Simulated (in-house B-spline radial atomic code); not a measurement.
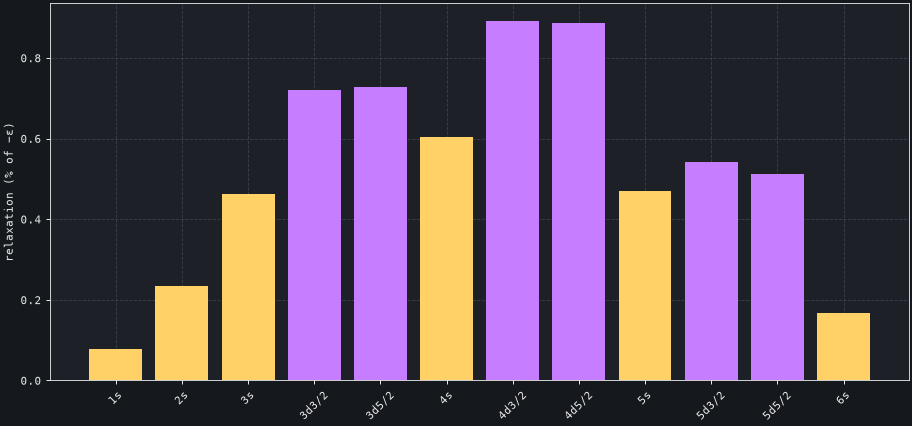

The Cm¹³⁺ ion; electrons: [Xe] 4f14 5d10 5f1 6s2 6p2 (open shells shared over both j by 2j + 1). All numbers are computed, not measured: Dirac-Hartree-Fock, average of configuration, Fermi nucleus, basis-set limit (an in-house B-spline radial code). One electron is taken from each of the shells shown in turn, and the ion is relaxed; bars are coloured by l. The plot shows the relaxation energy, Koopmans' value −ε less the difference of self-consistent energies, as a share of −ε.

Question: Which hole relaxes most as a share of −ε, and what are the binding energies?

Answer: Among the shells shown the largest bar is that of 4d3/2. 1s: −ε = 129.4 keV, relaxed 129.3 keV, relaxation 102.4 eV (0.079 %); 2s: −ε = 24.96 keV, relaxed 24.90 keV, relaxation 58.7 eV (0.24 %); 3s: −ε = 6654 eV, relaxed 6623 eV, relaxation 30.7 eV (0.46 %); 3d3/2: −ε = 4520 eV, relaxed 4488 eV, relaxation 32.5 eV (0.72 %); 3d5/2: −ε = 4301 eV, relaxed 4270 eV, relaxation 31.3 eV (0.73 %); 4s: −ε = 1958 eV, relaxed 1946 eV, relaxation 11.8 eV (0.60 %); 4d3/2: −ε = 1184 eV, relaxed 1173 eV, relaxation 10.5 eV (0.89 %); 4d5/2: −ε = 1129 eV, relaxed 1119 eV, relaxation 10.0 eV (0.89 %).

Run times: 13 timed runs behind this took 1.8 to 2.4 s of wall time each (median 2.3 s), on one thread (processor not recorded).
